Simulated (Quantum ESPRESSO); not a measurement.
# TiClO: parallel and opposed starts, part 2 of 3

Wanted: the moments of TiClO and the energy of each order that was tried.

Quantum ESPRESSO 7.5; PBE with U = 3 eV on Ti d (ortho-atomic projectors); plane waves with GBRV 1.5 PBE potentials, no spin-orbit coupling.

So far, absolute magnetization (μB): step 2 (run 1, typed as ferro ++) 2.13.

The database entry behind the starting cell differs from later determinations by our own check (old inner coordinates), so it need not match the best structure at ambient conditions.

**3. Run 2 (antiferro +−)**

pw.in

```
&CONTROL
  calculation = 'scf'
  prefix = 'pwscf'
  outdir = './tmp'
  pseudo_dir = './pseudo'
  disk_io = 'nowf'
/
&SYSTEM
  ibrav = 0
  celldm(1) = 8
  nat = 6
  ntyp = 4
  ecutwfc = 40
  ecutrho = 280
  nbnd = 35
  occupations = 'smearing'
  smearing = 'fd'
  degauss = 0.00734986
  nspin = 2
  starting_magnetization(1) = 0.0833
  starting_magnetization(2) = -0.0833
  starting_magnetization(3) = 0
  starting_magnetization(4) = 0
/
&ELECTRONS
  conv_thr = 1.2d-08
  electron_maxstep = 150
  mixing_beta = 0.3
/
ATOMIC_SPECIES
Ti1    47.8670 ti_pbe_v1.4.uspp.F.UPF
Ti2    47.8670 ti_pbe_v1.4.uspp.F.UPF
Cl     35.4500 cl_pbe_v1.4.uspp.F.UPF
O      15.9990 o_pbe_v1.2.uspp.F.UPF
CELL_PARAMETERS alat
   0.7984092876544    0.0000000000000    0.0000000000000
   0.0000000000000    0.8952577515415    0.0000000000000
   0.0000000000000    0.0000000000000    1.8968125975931
ATOMIC_POSITIONS crystal
Ti1     0.0000000000    0.5000000000    0.1220000000
Ti2     0.5000000000    0.0000000000    0.8780000000
Cl      0.5000000000    0.5000000000    0.3200000000
Cl      0.0000000000    0.0000000000    0.6800000000
O       0.5000000000    0.5000000000    0.9350000000
O       0.0000000000    0.0000000000    0.0650000000
K_POINTS automatic
8 6 4 0 0 0
HUBBARD {ortho-atomic}
U Ti1-3d 3.0000
U Ti2-3d 3.0000
```

Command:

```console
$ OMP_NUM_THREADS=1 mpirun -n 4 pw.x -nk 4 -in pw.in > pw.out
```

Log:

```text
[banner, memory and clock lines left out]
Program PWSCF v.7.5 starts

     Message from routine setup:
     using ibrav=0 with symmetry is DISCOURAGED, use correct ibrav instead

     bravais-lattice index     =            0
     lattice parameter (alat)  =       8.0000  a.u.
     unit-cell volume          =     694.1735 (a.u.)^3
     number of atoms/cell      =            6
     number of atomic types    =            4
     number of electrons       =        50.00
     number of Kohn-Sham states=           35
     kinetic-energy cutoff     =      40.0000  Ry
     charge density cutoff     =     280.0000  Ry
     scf convergence threshold =      1.2E-08
     mixing beta               =       0.3000
     number of iterations used =            8  plain     mixing
     Exchange-correlation= SLA  PW   PBE  PBE
                           (   1   4   3   4   0   0   0)
     Hubbard projectors: ortho-atomic
     Hubbard parameters of DFT+U (Dudarev formulation) in eV:
     U(Ti1-3d) =  3.0000
     U(Ti2-3d) =  3.0000

     Internal variables: lda_plus_u =T, lda_plus_u_kind = 0

     Internal variables: orbital_resolved =F, hub_pot_fix =F, apply_U = F

     celldm(1)=   8.000000  celldm(2)=   0.000000  celldm(3)=   0.000000
     celldm(4)=   0.000000  celldm(5)=   0.000000  celldm(6)=   0.000000

     crystal axes: (cart. coord. in units of alat)
               a(1) = (   0.798409   0.000000   0.000000 )
               a(2) = (   0.000000   0.895258   0.000000 )
               a(3) = (   0.000000   0.000000   1.896813 )

     reciprocal axes: (cart. coord. in units 2 pi/alat)
               b(1) = (  1.252490  0.000000  0.000000 )
               b(2) = (  0.000000  1.116997  0.000000 )
               b(3) = (  0.000000  0.000000  0.527200 )

     PseudoPot. # 1 for Ti read from file:
     ti_pbe_v1.4.uspp.F.UPF
     Pseudo is Ultrasoft + core correction, Zval = 12.0

     PseudoPot. # 2 for Ti read from file:
     ti_pbe_v1.4.uspp.F.UPF
     Pseudo is Ultrasoft + core correction, Zval = 12.0

     PseudoPot. # 3 for Cl read from file:
     cl_pbe_v1.4.uspp.F.UPF
     Pseudo is Ultrasoft + core correction, Zval =  7.0

     PseudoPot. # 4 for O  read from file:
     o_pbe_v1.2.uspp.F.UPF
     Pseudo is Ultrasoft + core correction, Zval =  6.0

     atomic species   valence    mass     pseudopotential
     Ti1              12.00    47.86700     Ti( 1.00)
     Ti2              12.00    47.86700     Ti( 1.00)
     Cl                7.00    35.45000     Cl( 1.00)
     O                 6.00    15.99900     O ( 1.00)

     Starting magnetic structure
     atomic species   magnetization
     Ti1             0.083
     Ti2            -0.083
     Cl              0.000
     O               0.000

      4 Sym. Ops. (no inversion) found

   Cartesian axes

     site n.     atom                  positions (alat units)
         1        Ti1    tau(   1) = (   0.0000000   0.4476289   0.2314111  )
         2        Ti2    tau(   2) = (   0.3992046   0.0000000   1.6654015  )
         3        Cl     tau(   3) = (   0.3992046   0.4476289   0.6069800  )
         4        Cl     tau(   4) = (   0.0000000   0.0000000   1.2898326  )
         5        O      tau(   5) = (   0.3992046   0.4476289   1.7735198  )
         6        O      tau(   6) = (   0.0000000   0.0000000   0.1232928  )

     number of k points=    60  Fermi-Dirac smearing, width (Ry)=  0.0073
                       cart. coord. in units 2pi/alat
        k(    1) = (   0.0000000   0.0000000   0.0000000), wk =   0.0052083
        k(    2) = (   0.0000000   0.0000000   0.1318001), wk =   0.0104167
        k(    3) = (   0.0000000   0.0000000  -0.2636001), wk =   0.0052083
        k(    4) = (   0.0000000   0.1861661   0.0000000), wk =   0.0104167
        k(    5) = (   0.0000000   0.1861661   0.1318001), wk =   0.0208333
        [... 55 further k-points ...]

     Dense  grid:    54829 G-vectors     FFT dimensions: (  36,  40,  81)

     Smooth grid:    23761 G-vectors     FFT dimensions: (  25,  30,  64)

     Check: negative core charge=   -0.000004
     Generating pointlists ...
     new r_m :   0.1900 (alat units)  1.5197 (a.u.) for type    1
     new r_m :   0.1900 (alat units)  1.5197 (a.u.) for type    2
     new r_m :   0.2261 (alat units)  1.8087 (a.u.) for type    3
     new r_m :   0.1900 (alat units)  1.5197 (a.u.) for type    4

     Initial potential from superposition of free atoms

     starting charge      47.9999, renormalised to      50.0000

     negative rho (up, down):  1.678E-02 1.678E-02

     STARTING HUBBARD OCCUPATIONS:

     =================== HUBBARD OCCUPATIONS ===================
     ------------------------ ATOM    1 ------------------------
     Tr[ns(  1)] (up, down, total) =   1.00000  0.00000  1.00000
     Atomic magnetic moment for atom   1 =   1.00000
     [... lines left out ...]
     ------------------------ ATOM    2 ------------------------
     Tr[ns(  2)] (up, down, total) =   0.00000  1.00000  1.00000
     Atomic magnetic moment for atom   2 =  -1.00000
     [... lines left out ...]
     Number of occupied Hubbard levels =    2.0000

     Atomic wfc used for Hubbard projectors are orthogonalized

     Starting wfcs are   36 randomized atomic wfcs

     Self-consistent Calculation

     iteration #  1     ecut=    40.00 Ry     beta= 0.30
     Davidson diagonalization with overlap
     ethr =  1.00E-02,  avg # of iterations =  3.9

     =================== HUBBARD OCCUPATIONS ===================
     ------------------------ ATOM    1 ------------------------
     Tr[ns(  1)] (up, down, total) =   1.49528  0.55344  2.04871
     Atomic magnetic moment for atom   1 =   0.94184
     [... lines left out ...]
     ------------------------ ATOM    2 ------------------------
     Tr[ns(  2)] (up, down, total) =   0.55345  1.49488  2.04833
     Atomic magnetic moment for atom   2 =  -0.94143
     [... lines left out ...]
     Number of occupied Hubbard levels =    4.0970

     negative rho (up, down):  1.630E-02 1.630E-02

     total energy              =    -369.81676757 Ry
     estimated scf accuracy    <       1.00096025 Ry

     total magnetization       =     0.00 Bohr mag/cell
     absolute magnetization    =     1.98 Bohr mag/cell

     iteration #  2     ecut=    40.00 Ry     beta= 0.30
     Davidson diagonalization with overlap
     ethr =  2.00E-03,  avg # of iterations =  2.5

     negative rho (up, down):  1.616E-02 1.616E-02

     total energy              =    -370.05442013 Ry
     estimated scf accuracy    <       0.10358356 Ry

     total magnetization       =    -0.00 Bohr mag/cell
     absolute magnetization    =     2.15 Bohr mag/cell

     [... further iterations left out ...]

     iteration # 15     ecut=    40.00 Ry     beta= 0.30
     Davidson diagonalization with overlap
     ethr =  1.84E-10,  avg # of iterations =  4.0

     negative rho (up, down):  1.560E-02 1.560E-02

     total energy              =    -370.13529811 Ry
     estimated scf accuracy    <       0.00000002 Ry

     total magnetization       =     0.00 Bohr mag/cell
     absolute magnetization    =     2.14 Bohr mag/cell

     iteration # 16     ecut=    40.00 Ry     beta= 0.30
     Davidson diagonalization with overlap
     ethr =  4.64E-11,  avg # of iterations =  2.0

     negative rho (up, down):  1.560E-02 1.560E-02

     Magnetic moment per site  (integrated on atomic sphere of radius R)
     atom   1 (R=0.190)  charge=  8.5898  magn=  0.6834
     atom   2 (R=0.190)  charge=  8.5898  magn= -0.6834
     atom   3 (R=0.226)  charge=  5.0960  magn=  0.0057
     atom   4 (R=0.226)  charge=  5.0960  magn= -0.0057
     atom   5 (R=0.190)  charge=  5.4443  magn=  0.0305
     atom   6 (R=0.190)  charge=  5.4443  magn= -0.0305

     End of self-consistent calculation

     =================== HUBBARD OCCUPATIONS ===================
     ------------------------ ATOM    1 ------------------------
     Tr[ns(  1)] (up, down, total) =   1.56850  0.57575  2.14425
     Atomic magnetic moment for atom   1 =   0.99274
     [... lines left out ...]
     ------------------------ ATOM    2 ------------------------
     Tr[ns(  2)] (up, down, total) =   0.57576  1.56849  2.14425
     Atomic magnetic moment for atom   2 =  -0.99273
     [... lines left out ...]
     Number of occupied Hubbard levels =    4.2885

     Number of k-points >= 100: set verbosity='high' to print the bands.

     the Fermi energy is     7.7559 ev

!    total energy              =    -370.13529816 Ry
     estimated scf accuracy    <          3.2E-09 Ry
     smearing contrib. (-TS)   =      -0.00000191 Ry
     internal energy E=F+TS    =    -370.13529624 Ry

     The total energy is F=E-TS. E is the sum of the following terms:
     one-electron contribution =    -303.13363440 Ry
     hartree contribution      =     169.17058952 Ry
     xc contribution           =     -69.91356634 Ry
     ewald contribution        =    -166.48226139 Ry
     Hubbard energy            =       0.22357635 Ry

     total magnetization       =     0.00 Bohr mag/cell
     absolute magnetization    =     2.14 Bohr mag/cell

     convergence has been achieved in  16 iterations
```

Wall time 2.1 min (4 MPI ranks of Intel Xeon at 2.70GHz, shared host); peak memory 0.86 GiB; 8.4 min of CPU time.

Spin moment in the atom's sphere by atom:

| atom | spin moment in the atom's sphere (μB) |
| --- | --- |
| Ti1 | 0.683 |
| Ti2 | -0.683 |
| Cl3 | 0.006 |
| Cl4 | -0.006 |
| O5 | 0.030 |
| O6 | -0.030 |

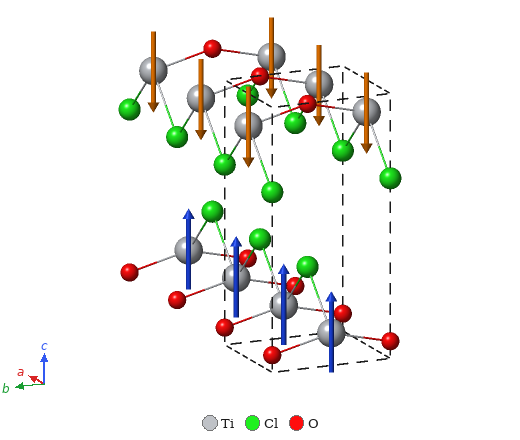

Spin moment in the atom's sphere as arrows, the longest 0.683 μB. Up and down stand for the sign. Arrows give size and sign along the axis of quantisation, drawn up and down the page. The two directions have two colours. 3×1×1 cells are drawn. Some periodic images of atoms are drawn too.

This step gave:

```
smearing term TS       : 2.60e-5 eV
magnetization          : 0 μB
absolute magnetization : 2.137 μB
final state            : antiferromagnetic
```

**4. Run 3 (antiferro q=(1/2,1/2,0) +−+−)**

This order needs a doubled cell of 12 atoms. The wavevector q is in fractions of the reciprocal vectors of the crystal's primitive cell, as the cells of these inputs are built from it; moments change sign between cells as cos(2π q·R).

pw.in

```
&CONTROL
  calculation = 'scf'
  prefix = 'pwscf'
  outdir = './tmp'
  pseudo_dir = './pseudo'
  disk_io = 'nowf'
/
&SYSTEM
  ibrav = 0
  celldm(1) = 8
  nat = 12
  ntyp = 4
  ecutwfc = 40
  ecutrho = 280
  nbnd = 65
  occupations = 'smearing'
  smearing = 'fd'
  degauss = 0.00734986
  nspin = 2
  starting_magnetization(1) = 0.0833
  starting_magnetization(2) = -0.0833
  starting_magnetization(3) = 0
  starting_magnetization(4) = 0
/
&ELECTRONS
  conv_thr = 2.4d-08
  electron_maxstep = 150
  mixing_beta = 0.3
/
ATOMIC_SPECIES
Ti1    47.8670 ti_pbe_v1.4.uspp.F.UPF
Ti2    47.8670 ti_pbe_v1.4.uspp.F.UPF
Cl     35.4500 cl_pbe_v1.4.uspp.F.UPF
O      15.9990 o_pbe_v1.2.uspp.F.UPF
CELL_PARAMETERS alat
   1.5968185753088    0.0000000000000    0.0000000000000
   0.7984092876544    0.8952577515415    0.0000000000000
   0.0000000000000    0.0000000000000    1.8968125975931
ATOMIC_POSITIONS crystal
Ti1     0.7500000000    0.5000000000    0.1220000000
Ti2     0.2500000000    0.5000000000    0.1220000000
Ti1     0.2500000000    0.0000000000    0.8780000000
Ti2     0.7500000000    0.0000000000    0.8780000000
Cl      0.0000000000    0.5000000000    0.3200000000
Cl      0.5000000000    0.5000000000    0.3200000000
Cl      0.0000000000    0.0000000000    0.6800000000
Cl      0.5000000000    0.0000000000    0.6800000000
O       0.0000000000    0.5000000000    0.9350000000
O       0.5000000000    0.5000000000    0.9350000000
O       0.0000000000    0.0000000000    0.0650000000
O       0.5000000000    0.0000000000    0.0650000000
K_POINTS automatic
5 6 3 0 0 0
HUBBARD {ortho-atomic}
U Ti1-3d 3.0000
U Ti2-3d 3.0000
```

Log:

```text
     [... lines left out ...]
Program PWSCF v.7.5 starts
     [... lines left out ...]
     number of atoms/cell      =           12
     [... lines left out ...]
     number of electrons       =       100.00
     number of Kohn-Sham states=           65
     kinetic-energy cutoff     =      40.0000  Ry
     charge density cutoff     =     280.0000  Ry
     scf convergence threshold =      2.4E-08
     [... lines left out ...]
      4 Sym. Ops., with inversion, found ( 3 have fractional translation)
     [... lines left out ...]
     number of k points=    56  Fermi-Dirac smearing, width (Ry)=  0.0073
     [... lines left out ...]
     iteration # 18     ecut=    40.00 Ry     beta= 0.30
     [... lines left out ...]
     Magnetic moment per site  (integrated on atomic sphere of radius R)
     atom   1 (R=0.190)  charge=  8.5883  magn=  0.6634
     atom   2 (R=0.190)  charge=  8.5883  magn= -0.6634
     atom   3 (R=0.190)  charge=  8.5883  magn=  0.6634
     atom   4 (R=0.190)  charge=  8.5883  magn= -0.6634
     atom   5 (R=0.226)  charge=  5.0946  magn=  0.0000
     atom   6 (R=0.226)  charge=  5.0946  magn=  0.0000
     atom   7 (R=0.226)  charge=  5.0946  magn=  0.0000
     atom   8 (R=0.226)  charge=  5.0946  magn=  0.0000
     atom   9 (R=0.190)  charge=  5.4445  magn=  0.0000
     atom  10 (R=0.190)  charge=  5.4445  magn=  0.0000
     atom  11 (R=0.190)  charge=  5.4445  magn=  0.0000
     atom  12 (R=0.190)  charge=  5.4445  magn=  0.0000
     [... lines left out ...]
     Tr[ns(  1)] (up, down, total) =   1.55612  0.58921  2.14533
     [... lines left out ...]
     Tr[ns(  2)] (up, down, total) =   0.58922  1.55612  2.14534
     [... lines left out ...]
     Tr[ns(  3)] (up, down, total) =   1.55612  0.58921  2.14533
     [... lines left out ...]
     Tr[ns(  4)] (up, down, total) =   0.58922  1.55612  2.14534
     [... lines left out ...]
     the Fermi energy is     7.6974 ev
!    total energy              =    -740.27714695 Ry
     estimated scf accuracy    <          6.2E-09 Ry
     smearing contrib. (-TS)   =      -0.00000189 Ry
     [... lines left out ...]
     total magnetization       =    -0.00 Bohr mag/cell
     absolute magnetization    =     4.07 Bohr mag/cell
     convergence has been achieved in  18 iterations
```

The job ended after 14 min (4 MPI ranks; peak memory 1.8 GiB).

Spin moment in the atom's sphere by atom:

| atom | spin moment in the atom's sphere (μB) |
| --- | --- |
| Ti1 | 0.663 |
| Ti2 | -0.663 |
| Ti3 | 0.663 |
| Ti4 | -0.663 |
| Cl5 | 0.000 |
| Cl6 | 0.000 |
| Cl7 | 0.000 |
| Cl8 | 0.000 |
| O9 | 0.000 |
| O10 | 0.000 |
| O11 | 0.000 |
| O12 | 0.000 |

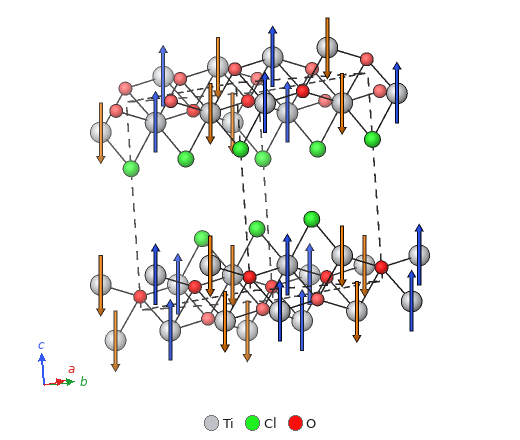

Spin moment in the atom's sphere as arrows, the longest 0.663 μB. Up and down stand for the sign. Arrows give size and sign along the axis of quantisation, drawn up and down the page. The two directions have two colours. Some periodic images of atoms are drawn too.

This step gave:

| Item | Value |
| --- | --- |
| smearing term TS | 2.56e-5 eV |
| magnetization | 0 μB |
| absolute magnetization | 4.065 μB |
| final state | antiferromagnetic |

(Continued in part 3 of 3.)

[Logs and program files are shortened in this print: banners, set-up blocks, solver, clock and traceback lines can be left out without a mark of their own.]

[Logs are printed without paths, hosts, clocks, repeated set-up lines and the standing remarks that a program may print on its own settings, such as how far it seeks lower states.]

[Hosts, paths, dates, database ids (printed as entryN), source tags and the programs' standing remarks are cut or masked in the printed files.]

[Where a cell is said to come from a database of computed structures, the database is the Materials Project.]
